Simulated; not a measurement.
# H_i (antibonding, by C) in SiC (P6_3mc), charge −1

One charge state (−1) of a hydrogen interstitial in SiC (P6_3mc), run in a cell of 108 host atoms with 1 H put in.

Calculated with an electronic-structure code; plane-wave PAW DFT, r2SCAN and HSE06; relaxation and single points of a defect supercell at fixed charge in a uniform background.

### Step 1. The starting structure

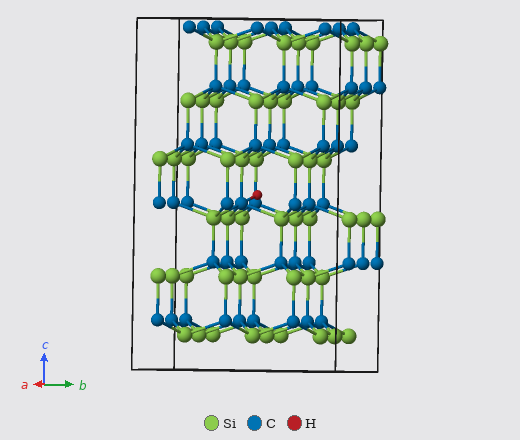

Start, viewed slightly off an axis; silicon green, carbon blue, hydrogen red.

The cell holds 109 atoms: 54 Si, 54 C and 1 H. Cell: a = 9.236 Å, b = 9.236 Å, c = 15.108 Å, α = 90.0°, β = 90.0°, γ = 120.0°. It derives from SiC (space group P6_3mc). Nearest the centre at fractional (0.491, 0.509, 0.566): H109 at 0.00 Å, C59 at 1.10 Å, Si51 at 1.84 Å, Si101 at 1.84 Å, Si53 at 1.84 Å, C57 at 2.27 Å, C23 at 2.27 Å, C71 at 2.27 Å. The cell carries charge −1.

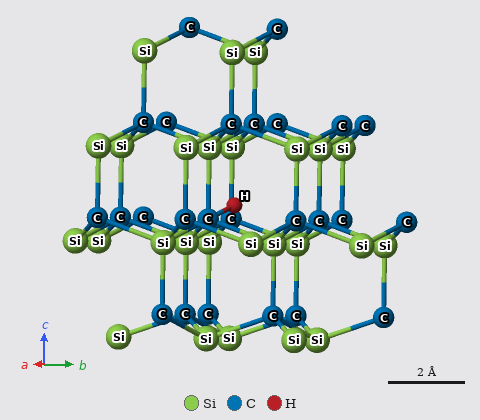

The atoms within 5 Å of the centre.

The host's dielectric constants go in as inputs: (7.09, 7.09, 7.35) for the electrons alone, (10.43, 10.43, 10.95) with the ions, computed on the host (DFPT, PBEsol, on the r2SCAN cell), and a cell off the functional's own equilibrium shifts the ionic part.

The cell's shortest repeat is 9.2 Å.

### Step 2. Geometry, r2SCAN

Each atom starts 0.05 Å or so off its site in a random direction: a symmetric start keeps its symmetry, and would miss off-centre moves and Jahn–Teller distortions. Forces are taken at one point at (¼, ¼, ¼). The cell holds 1 electron more than the neutral one, with a uniform background that keeps it neutral on the whole.

File qm1.relax/input.yaml:

```yaml
crystal:
  lattice:
    - [3.07866498, 0.0, 0.0]
    - [-1.53933249, 2.66620208, 0.0]
    - [0.0, 0.0, 15.1078644]
  atoms:
    - { symbol: Si, position: [0.333333, 0.666667, 0.832985] }
    - { symbol: Si, position: [0.666667, 0.333333, 0.332985] }
    - { symbol: Si, position: [0.666667, 0.333333, 0.666501] }
    - { symbol: Si, position: [0.333333, 0.666667, 0.166501] }
    - { symbol: Si, position: [0.0, 0.0, 0.499722] }
    - { symbol: Si, position: [0.0, 0.0, 0.999722] }
    - { symbol: C, position: [0.0, 0.0, 0.874367] }
    - { symbol: C, position: [0.0, 0.0, 0.374367] }
    - { symbol: C, position: [0.333333, 0.666667, 0.707997] }
    - { symbol: C, position: [0.666667, 0.333333, 0.207997] }
    - { symbol: C, position: [0.666667, 0.333333, 0.541528] }
    - { symbol: C, position: [0.333333, 0.666667, 0.041528] }
  supercell: [3, 3, 1]
  defects:
    - { interstitial: { symbol: H, position: [0.490717, 0.509283, 0.565909] } }
total_charge: -1
basis:
  ecutwfc: 500
  xc_grid: 2
hamiltonian:
  xc: r2scan
  pseudopotentials: { kind: paw, paw: { folder: soft_1 } }
kpoints:
  mp_grid: { grid: [1, 1, 1], shift: [0.25, 0.25, 0.25] }
scf:
  occupations: { method: fixed }
  max_iter: 80
output:
  forces: true
  charged_corrections:
    epsilon: [7.09, 7.09, 7.35]
    static_epsilon: [10.43, 10.43, 10.95]
    defect_position: [0.490717, 0.509283, 0.565916]
relax:
  f_tol: 0.02
  max_steps: 60
  random_displacement: { amplitude: 0.05, seed: 3824 }
checkpoint:
  write: "../qm1.relax.run"
  compress: false
  write_wavefunctions: true
  write_every: 100000
```

Run with:

```bash
$ dft run input.yaml --threads 8 --pin off --max-ram 18841MiB --backend cpu --events-out ev --progress --plain --runs-dir out
```

Numbers of over 12 decimals in the logs are rounded to 6 here.

The program printed:

```text
[... repeated set-up lines and file paths are left out, and long positions are rounded to six places ...]
Engine: dft, aarch64-unknown-linux-gnu
Pseudopotentials: kind: paw
Pseudopotential: Si, paw, valence charge 4, recommended cutoff 500 eV (meta_gga), soft_1/Si.paw
Pseudopotential: C, paw, valence charge 4, recommended cutoff 500 eV (meta_gga), soft_1/C.paw
Pseudopotential: H, paw, valence charge 1, recommended cutoff 500 eV (meta_gga), soft_1/H.paw
Functional definition: r2SCAN
  parameter k0 = 0.174
  parameter k1 = 0.065
  parameter a1 = 4.9479
  exchange = r2scan_x(k0 = k0, k1 = k1, a1 = a1)
  correlation = r2scan_c
Crystal: 109 atoms, lattice volume = 1116.095 Å³
Basis set: ecut = 500 eV, 28399 PW (Γ), exchange–correlation on 144×144×240 points (8 copies of the dense FFT grid, shifted against one another)
Bands: 326, of which v1, the nominal top of the filled ones, is band 217 counted from 1 (216 counted from 0)
Symmetry: 1 space group operations
k-points: 1
Non-local potential: Si, projectors of the file, l = 0: 2, l = 1: 2, l = 2: 1
Non-local potential: C, projectors of the file, l = 0: 2, l = 1: 2, l = 2: 1
Non-local potential: H, projectors of the file, l = 0: 2, l = 1: 1
PAW form: soft (Blöchl's): semilocal exchange-correlation on the pseudo side does not see the compensation charge
PAW frozen core: Si, regenerated for the run's functional (the file was generated under x = pbe(κ = 0.804, μ = 0.219515), c = pbe(β = 0.066725))
PAW frozen core: C, regenerated for the run's functional (the file was generated under x = pbe(κ = 0.804, μ = 0.219515), c = pbe(β = 0.066725))
PAW one-centre angular grid: Si, 302 points (default); XC on 160 Gauss nodes
PAW one-centre angular grid: C, 302 points (default); XC on 219 of its mesh's 2255 points in the sphere
PAW one-centre angular grid: H, 302 points (default); XC on 160 Gauss nodes
Initial density: superposition of atomic densities (chi_scale 0.1, normalization cell, long waves kept (reshape's long-wave potential 0.03 eV rms))
Initial wavefunctions: pseudopotential atomic-orbital guess
Functional: x = r2scan, c = r2scan; τ floored in thin density (d = 2e-4 eV/Å³)
SCF iter   1: F=—  HF=-48188.824195 eV  |F-HF|=—  |Δ(HF+E_count)|=         —  Δρ=1.31e-1  dr2=2.36e2  dr2_τ=2.74e1  ethr=3.10e-3  ⟨swp⟩=5.0  Hψ=1117  notcnv=0  defer=105
preconditioner: auto → Resta (q_TF=auto, 2.331 Å⁻¹)  ε∞=3.9  [insulator: Δε(μ)=0.072 eV  Ē_g=13.690 eV  n_scr=244 (ndim 8)  ℏωp=23.2 eV  f_vac=0.000  ε∞_Penn≈3.9]
SCF iter   2: F=—  HF=-48130.518122 eV  |F-HF|=—  |Δ(HF+E_count)|=    5.83e1  Δρ=4.84e-2  dr2=2.44e1  dr2_τ=2.67e0  ethr=3.10e-3  ⟨swp⟩=3.0  Hψ=678  notcnv=0  defer=105
SCF iter   3: F=—  HF=-48131.907979 eV  |F-HF|=—  |Δ(HF+E_count)|=    1.39e0  Δρ=1.85e-2  dr2=2.99e0  dr2_τ=8.31e-2  ethr=3.10e-3  ⟨swp⟩=2.0  Hψ=502  notcnv=0  defer=105
SCF iter   4: F=—  HF=-48132.880768 eV  |F-HF|=—  |Δ(HF+E_count)|=   9.73e-1  Δρ=4.77e-3  dr2=4.38e0  dr2_τ=1.48e-2  ethr=6.89e-4  ⟨swp⟩=5.0  Hψ=346  notcnv=0  defer=107
SCF iter   5: F=—  HF=-48132.381546 eV  |F-HF|=—  |Δ(HF+E_count)|=   4.99e-1  Δρ=1.66e-3  dr2=2.05e-1  dr2_τ=1.40e-3  ethr=6.89e-4  ⟨swp⟩=3.0  Hψ=342  notcnv=0  defer=106
SCF iter   6: F=—  HF=-48132.384810 eV  |F-HF|=—  |Δ(HF+E_count)|=   3.26e-3  Δρ=9.57e-4  dr2=2.04e-1  dr2_τ=3.73e-4  ethr=4.72e-5  ⟨swp⟩=4.0  Hψ=339  notcnv=0  defer=107
SCF iter   7: F=—  HF=-48132.374096 eV  |F-HF|=—  |Δ(HF+E_count)|=   1.07e-2  Δρ=4.32e-4  dr2=3.30e-2  dr2_τ=4.89e-5  ethr=4.70e-5  ⟨swp⟩=2.0  Hψ=222  notcnv=0  defer=107
SCF iter   8: F=—  HF=-48132.371930 eV  |F-HF|=—  |Δ(HF+E_count)|=   2.17e-3  Δρ=1.59e-4  dr2=1.79e-3  dr2_τ=9.89e-6  ethr=7.61e-6  ⟨swp⟩=3.0  Hψ=348  notcnv=0  defer=107
SCF iter   9: F=—  HF=-48132.371418 eV  |F-HF|=—  |Δ(HF+E_count)|=   5.12e-4  Δρ=6.14e-5  dr2=4.13e-4  dr2_τ=1.01e-6  ethr=4.12e-7  ⟨swp⟩=2.0  Hψ=327  notcnv=0  defer=107
SCF iter  10: F=-48132.371383 eV  HF=-48132.371388 eV  |F-HF|=5.47e-6  |Δ(HF+E_count)|=   3.02e-5  Δρ=1.40e-5  dr2=6.60e-6  dr2_τ=2.87e-7  ethr=2.30e-9  ⟨swp⟩=4.0  Hψ=1310  notcnv=0
SCF 1 converged in 10 iterations: F = -48132.371383 eV  dr2 = 6.60e-6
  greatest PAW one-centre occupation: 0.673 electrons in one spin orbital (limit 2), on the C atom at site 58 (counted from 0), in its partial waves of l = 0
relax step   1: F+E_penalty+E_count = -48132.37138260 eV  Δ(F+E_penalty+E_count) = +0.000e0 eV  max|allowed force component| = 3.665e0 eV/Å  Δτ_max = 0.0000 Å  (10 SCF iters, dr2 threshold 1.00e-5 eV, accepted)
[... the SCF cycles and remarks between the steps are left out from here to the last step ...]
relax step   2: F+E_penalty+E_count = -48135.46645927 eV  Δ(F+E_penalty+E_count) = -3.095e0 eV  max|allowed force component| = 1.550e0 eV/Å  Δτ_max = 0.1042 Å  (7 SCF iters, dr2 threshold 1.00e-4 eV, accepted)
relax step   3: F+E_penalty+E_count = -48136.07373598 eV  Δ(F+E_penalty+E_count) = -6.073e-1 eV  max|allowed force component| = 4.050e0 eV/Å  Δτ_max = 0.2000 Å  (6 SCF iters, dr2 threshold 1.00e-4 eV, accepted)
relax step   4: F+E_penalty+E_count = -48136.40937489 eV  Δ(F+E_penalty+E_count) = -3.356e-1 eV  max|allowed force component| = 3.891e-1 eV/Å  Δτ_max = 0.1043 Å  (6 SCF iters, dr2 threshold 1.00e-4 eV, accepted)
relax step   5: F+E_penalty+E_count = -48136.42598208 eV  Δ(F+E_penalty+E_count) = -1.661e-2 eV  max|allowed force component| = 4.092e-1 eV/Å  Δτ_max = 0.0897 Å  (5 SCF iters, dr2 threshold 9.46e-6 eV, accepted)
relax step   6: F+E_penalty+E_count = -48136.42924396 eV  Δ(F+E_penalty+E_count) = -3.262e-3 eV  max|allowed force component| = 5.706e-1 eV/Å  Δτ_max = 0.1979 Å  (6 SCF iters, dr2 threshold 1.05e-5 eV, accepted)
relax step   7: F+E_penalty+E_count = -48136.49499030 eV  Δ(F+E_penalty+E_count) = -6.575e-2 eV  max|allowed force component| = 3.994e-1 eV/Å  Δτ_max = 0.2000 Å  (5 SCF iters, dr2 threshold 1.00e-4 eV, accepted)
relax step   8: F+E_penalty+E_count = -48136.57204445 eV  Δ(F+E_penalty+E_count) = -7.705e-2 eV  max|allowed force component| = 6.705e-1 eV/Å  Δτ_max = 0.1735 Å  (5 SCF iters, dr2 threshold 7.82e-5 eV, accepted)
relax step   9: F+E_penalty+E_count = -48136.66626930 eV  Δ(F+E_penalty+E_count) = -9.422e-2 eV  max|allowed force component| = 1.430e0 eV/Å  Δτ_max = 0.1939 Å  (5 SCF iters, dr2 threshold 1.00e-4 eV, accepted)
relax step  10: F+E_penalty+E_count = -48136.81026926 eV  Δ(F+E_penalty+E_count) = -1.440e-1 eV  max|allowed force component| = 2.159e0 eV/Å  Δτ_max = 0.1982 Å  (5 SCF iters, dr2 threshold 1.00e-4 eV, accepted)
relax step  11: F+E_penalty+E_count = -48136.90768606 eV  Δ(F+E_penalty+E_count) = -9.742e-2 eV  max|allowed force component| = 2.317e0 eV/Å  Δτ_max = 0.1450 Å  (5 SCF iters, dr2 threshold 1.00e-4 eV, accepted)
relax step  12: F+E_penalty+E_count = -48137.04716539 eV  Δ(F+E_penalty+E_count) = -1.395e-1 eV  max|allowed force component| = 5.409e-1 eV/Å  Δτ_max = 0.1539 Å  (5 SCF iters, dr2 threshold 1.00e-4 eV, accepted)
relax step  13: F+E_penalty+E_count = -48137.05021567 eV  Δ(F+E_penalty+E_count) = -3.050e-3 eV  max|allowed force component| = 2.654e-1 eV/Å  Δτ_max = 0.0339 Å  (5 SCF iters, dr2 threshold 1.83e-5 eV, accepted)
relax step  14: F+E_penalty+E_count = -48137.06592677 eV  Δ(F+E_penalty+E_count) = -1.571e-2 eV  max|allowed force component| = 5.229e-2 eV/Å  Δτ_max = 0.0111 Å  (5 SCF iters, dr2 threshold 4.40e-6 eV, accepted)
relax step  15: F+E_penalty+E_count = -48137.06621293 eV  Δ(F+E_penalty+E_count) = -2.862e-4 eV  max|allowed force component| = 2.980e-2 eV/Å  Δτ_max = 0.0057 Å  (5 SCF iters, accepted)
SCF iter   1: F=—  HF=-48137.066756 eV  |F-HF|=—  |Δ(HF+E_count)|=         —  Δρ=6.85e-5  dr2=1.01e-4  dr2_τ=3.09e-5  ethr=1.95e-7  ⟨swp⟩=5.0  Hψ=620  notcnv=0  defer=107
SCF iter   2: F=—  HF=-48137.066731 eV  |F-HF|=—  |Δ(HF+E_count)|=   2.55e-5  Δρ=3.37e-5  dr2=1.11e-5  dr2_τ=2.47e-7  ethr=2.32e-8  ⟨swp⟩=2.0  Hψ=367  notcnv=0  defer=105
SCF iter   3: F=—  HF=-48137.066285 eV  |F-HF|=—  |Δ(HF+E_count)|=   4.46e-4  Δρ=1.27e-5  dr2=1.56e-6  dr2_τ=4.77e-8  ethr=2.57e-9  ⟨swp⟩=2.0  Hψ=385  notcnv=0  defer=104
SCF iter   4: F=-48137.066285 eV  HF=-48137.066285 eV  |F-HF|=8.82e-9  |Δ(HF+E_count)|=   2.15e-8  Δρ=2.51e-6  dr2=5.46e-8  dr2_τ=3.23e-9  ethr=2.30e-11  ⟨swp⟩=4.0  Hψ=1200  notcnv=0
SCF 16 converged in 4 iterations: F = -48137.066285 eV  dr2 = 5.46e-8
relax step  16: F+E_penalty+E_count = -48137.06628509 eV  Δ(F+E_penalty+E_count) = -7.216e-5 eV  max|allowed force component| = 3.814e-3 eV/Å  Δτ_max = 0.0022 Å  (4 SCF iters, accepted)
NSCF: frozen V_eff on 1 k-points
the band table was solved once a step of the walk had ended and its energy, with any forces and stress, was formed, with the checks that follow a solve (1720 applications of the Hamiltonian). They found nothing against the state; [...]
iter 1 solved again at ethr=1.26e-11 eV; its pass at ethr=3.10e-3 eV (dr2=5.45e-8 eV) is discarded
SCF iter   1: F=—  HF=-48137.066285 eV  |F-HF|=—  |Δ(HF+E_count)|=         —  Δρ=2.51e-6  dr2=5.46e-8  dr2_τ=3.24e-9  ethr=1.26e-11  ⟨swp⟩=1.0  Hψ=905  notcnv=0
SCF iter   2: F=-48137.066285 eV  HF=-48137.066285 eV  |F-HF|=6.65e-9  |Δ(HF+E_count)|=   1.23e-8  Δρ=1.50e-6  dr2=1.73e-8  dr2_τ=3.45e-10  ethr=1.26e-11  ⟨swp⟩=4.0  Hψ=751  notcnv=0
SCF 17 converged in 2 iterations: F = -48137.066285 eV  dr2 = 1.73e-8
NSCF: frozen V_eff on 1 k-points
the band table was solved once a step of the walk had ended and its energy, with any forces and stress, was formed, with the checks that follow a solve (1060 applications of the Hamiltonian). They found nothing against the state; [...]
SCF converged after 2 iterations
Free energy (F): -48137.066285 eV
Harris-Foulkes:  -48137.066285 eV  (|F-HF|=6.65e-9)
Internal energy: -48137.066285 eV  (E = F + TS)
E sigma→0 (E₀):  -48137.066285 eV
Fermi energy:    11.521461 eV
--- Per-component energies (eV) ---
  E_band       = 1374.877078
  E_kinetic    = 7255.675816
  E_local      = -5161.907999  (includes V_loc(G=0)·N_el)
  E_nonlocal   = 2386.275313
  E_hartree    = 1750.967390
  E_xc         = -5502.723528
  E_vxc        = -6397.769534  (∫ρ·V_xc dr)
  E_paw        = -33476.834353  (= ΣΔE_a)
  E_vpaw       = -507.464798  (= ΣTr[D̂ρ^β])
  E_aug_tail   = 0.000708  (compensation charges beyond the density's cutoff)
  E_vtau       = 298.132798  (kinetic-family band-sum trace: ∫τ·v_τ [+ j·A + Jᵃ·Aᵃ] dr)
  E_ewald      = -15383.054455
  E_core_change = -5.465177  (= ΣΔE_core)
  E_smearing   = -0.000000  (= −TS)
  E_closure    = -0.000000  (closes the sum)
  E_deformation_potential = -18.109043  (in the stress; not in F)
  Σ components = -48137.066285   (vs F -48137.066285, Δ=0.00e0)
--- Forces (eV/Å), atoms counted from 1 ---
  atom   1  Si    -0.00044540     0.00003059    -0.00086417
  atom   2  Si     0.00044110    -0.00008108    -0.00067379
  [... 12 atoms left out ...]
  atom  15  Si     0.00017237    -0.00048719    -0.00084981
  [... 7 atoms left out ...]
  atom  23  C      0.00022964     0.00019352    -0.00045181
  [... 27 atoms left out ...]
  atom  51  Si    -0.00025106     0.00045079    -0.00219309
  [... 1 atom left out ...]
  atom  53  Si     0.00010157    -0.00029995    -0.00087728
  [... 3 atoms left out ...]
  atom  57  C     -0.00008608     0.00005105    -0.00045008
  [... 1 atom left out ...]
  atom  59  C      0.00284264    -0.00383863     0.00240205
  [... 3 atoms left out ...]
  atom  63  Si    -0.00008571    -0.00006830    -0.00041914
  [... 7 atoms left out ...]
  atom  71  C     -0.00062843    -0.00034157    -0.00061276
  [... 29 atoms left out ...]
  atom 101  Si     0.00110976    -0.00019297    -0.00026143
  [... 7 atoms left out ...]
  atom 109  H     -0.00270651     0.00251122    -0.00328535
  max |Σ_I F_I| component: 7.15e-2 eV/Å
--- Charged-cell corrections in eV (Makov–Payne, q = -1.000 e, ε = [10.430, 10.430, 10.950]) ---
  F (periodic)     = -48137.066285  (uncorrected; the corrections below are reported, never added to it)
  E_corr1          = +0.166523  (monopole, q²α_M/2ε̄L, of the cell on which ε is isotropic)
  F Makov-Payne    = -48136.899762  (F + E_corr1; no measured alignment; for a localised charge, not one spread in a band: unchecked)
  no potential alignment in this run, which stands beside a crystal: run the host's input off dft write-host-input, and read the two finished runs by dft place-levels (neither reads a slab, a wire or a sheet, whose cell leaves a vacuum)
--- Band table (eV) ---
  k-point 0: bands = ["-6.4912", "-6.1935", "-6.0094", "-5.9947", [... 318 left out ...] "18.1416", "18.1516", "18.1942", "18.2137"]
--- Relaxed structure (16 steps of the walk, 16 accepted, 0 SCFs on fresh bases) ---
  F+E_penalty+E_count = -48137.06628509 eV   max|allowed force component| = 3.814e-3 eV/Å
  atoms:
    - { symbol: Si, position: [0.109594, 0.218811, 0.833265] }
    - { symbol: Si, position: [0.221906, 0.112863, 0.332848] }
    [... 12 atoms left out ...]
    - { symbol: Si, position: [0.220105, 0.441323, 0.666582] }
    [... 7 atoms left out ...]
    - { symbol: C, position: [0.221567, 0.442961, 0.541457] }
    [... 27 atoms left out ...]
    - { symbol: Si, position: [0.549802, 0.434634, 0.670784] }
    [... 1 atom left out ...]
    - { symbol: Si, position: [0.325898, 0.326493, 0.500683] }
    [... 3 atoms left out ...]
    - { symbol: C, position: [0.442053, 0.550660, 0.709253] }
    [... 1 atom left out ...]
    - { symbol: C, position: [0.539606, 0.415014, 0.548277] }
    [... 3 atoms left out ...]
    - { symbol: Si, position: [0.552007, 0.773666, 0.667421] }
    [... 7 atoms left out ...]
    - { symbol: C, position: [0.547881, 0.777889, 0.545363] }
    [... 29 atoms left out ...]
    - { symbol: Si, position: [0.709882, 0.756659, 0.484509] }
    [... 7 atoms left out ...]
    - { symbol: H, position: [0.608486, 0.545927, 0.529849] }
```

Elapsed: 4 min, on 8 threads of Arm Neoverse V1, shared host; peak memory 3.1 GiB; 29 min of CPU time.

Relaxation path:

```
step  energy less that of the first step (eV)  largest force component (eV/Å)
   1                                   0.0000                          3.6651
   2                                  -3.0951                          1.5495
   3                                  -3.7024                          4.0502
   4                                  -4.0380                          0.3891
   5                                  -4.0546                          0.4092
   6                                  -4.0579                          0.5706
   7                                  -4.1236                          0.3994
   8                                  -4.2007                          0.6705
   9                                  -4.2949                          1.4297
  10                                  -4.4389                          2.1593
  11                                  -4.5363                          2.3172
  12                                  -4.6758                          0.5409
  13                                  -4.6788                          0.2654
  14                                  -4.6945                          0.0523
  15                                  -4.6948                          0.0298
  16                                  -4.6949                          0.0038
```

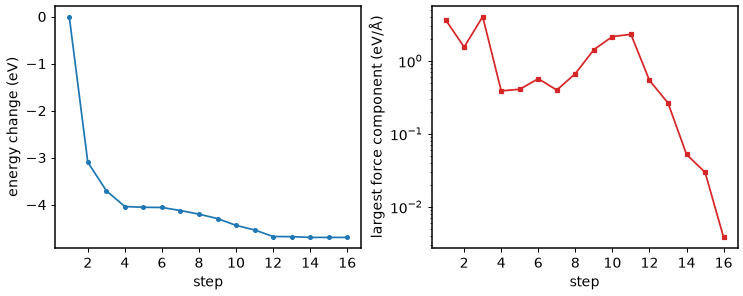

Energy and largest force along the relaxation.

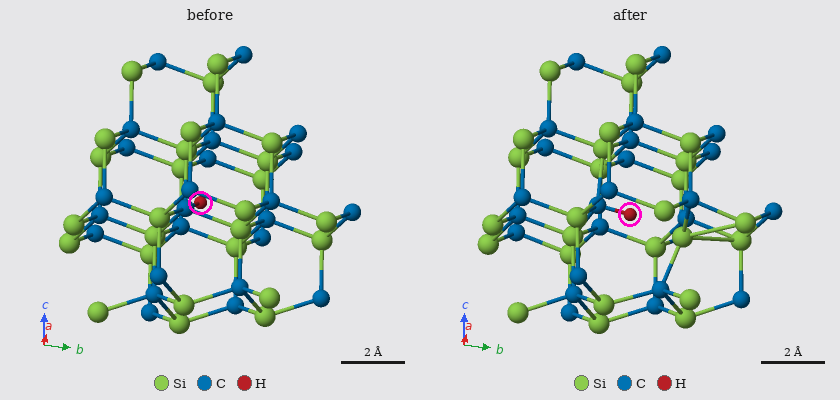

Before and after: the atoms that start within 5 Å of the centre. H109, which moves most, is ringed if it is among them.

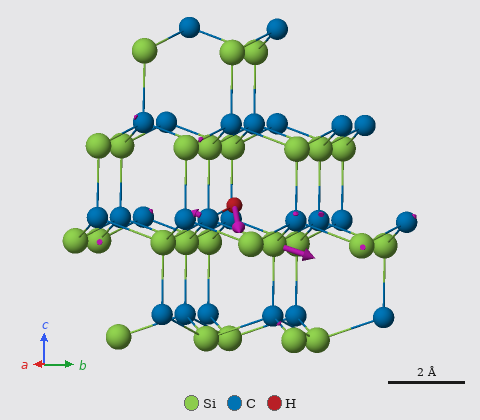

Displacements in the relaxation from the typed sites near the centre, exaggerated, the mean shift taken out; the longest in the cell stands for 1.11 Å.

The atoms that moved most (Å, from the sites as typed, ahead of the random displacement, the mean shift of all atoms taken out):

```
 atom      dx      dy      dz  length
 H109   0.921   0.299  -0.546   1.112
Si101  -0.014   0.725  -0.231   0.762
  C59  -0.009  -0.230   0.101   0.251
 Si51  -0.005  -0.073   0.063   0.097
  C71  -0.069   0.007   0.056   0.089
  C83  -0.015   0.058   0.048   0.077
 C104  -0.018   0.047  -0.058   0.077
  Si5  -0.075  -0.007  -0.010   0.076
```

The largest force component ends at 0.0038 eV/Å, within the tolerance of 0.02 eV/Å. The energy fell by 4.69 eV, counted from the randomly displaced start.

Neighbours of H109 at the end:

```
 atom  distance (Å)
  C59         1.084
Si101         1.820
 Si51         2.308
 Si89         2.370
 Si53         2.413
 C107         2.438
  C71         2.481
 C104         2.608
```

Among the bonds that opened: Si101–C59 1.89 to 2.90 Å.

Among the atoms that came to bonding distance: Si101–Si5 2.44 Å (from 3.08); Si101–Si77 2.45 Å (from 3.08).

(Continued in part 2 of 2.)

[Logs are printed without paths, hosts, clocks, repeated set-up lines and the standing remarks that a program may print on its own settings, such as how far it seeks lower states.]

[Hosts, paths, dates, database ids (printed as entryN), source tags and the programs' standing remarks are cut or masked in the printed files.]

[A defect's name tells the site on which it was built; relaxed atoms can leave that site.]

[For some hosts the program warned that the k-mesh of the response run may be too coarse for force constants and the static dielectric constant; such warnings are not shown here.]
